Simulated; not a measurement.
# Absorption coefficient of ZnGeP₂

ZnGeP₂ (space group I4̄2d, No. 122), a = 5.460 Å and c = 10.760 Å. The response was computed with LDA, for independent particles, on a mesh of 6 × 6 × 6 k-points, with Gaussian lines of 0.25 eV full width. The curve follows from the dielectric function for the field across the optic axis.

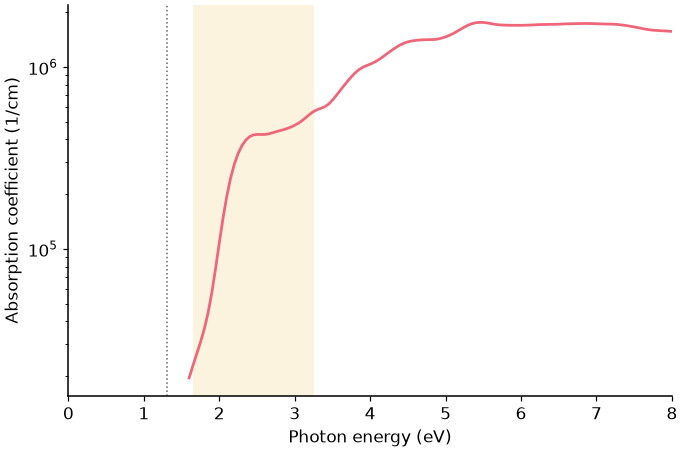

The dotted line marks the smallest vertical gap on the mesh, 1.30 eV. The absorption curve is drawn from 1.6 eV on, since nearer the gap the width of the lines shapes it. At 2.5 eV the coefficient is 430000 per cm, so the intensity falls to 1/e within 23.5 nm. Visible light is shaded.

Small bumps, above all near the onset, can be left over from the k-mesh. The attraction between electron and hole is left out; it would move strength to lower energies. Local fields are left out too. The gap of LDA is as a rule too small: direct transitions that show just above it here may need more energy in the real crystal.

Run time: 1.9 min on 4 threads of Arm Neoverse V1, shared host (SCF and optical response, LDA, ZnGeP2, 8 atoms, k-mesh 6×6×6, cutoff 420 eV, dense mesh 6×6×6).
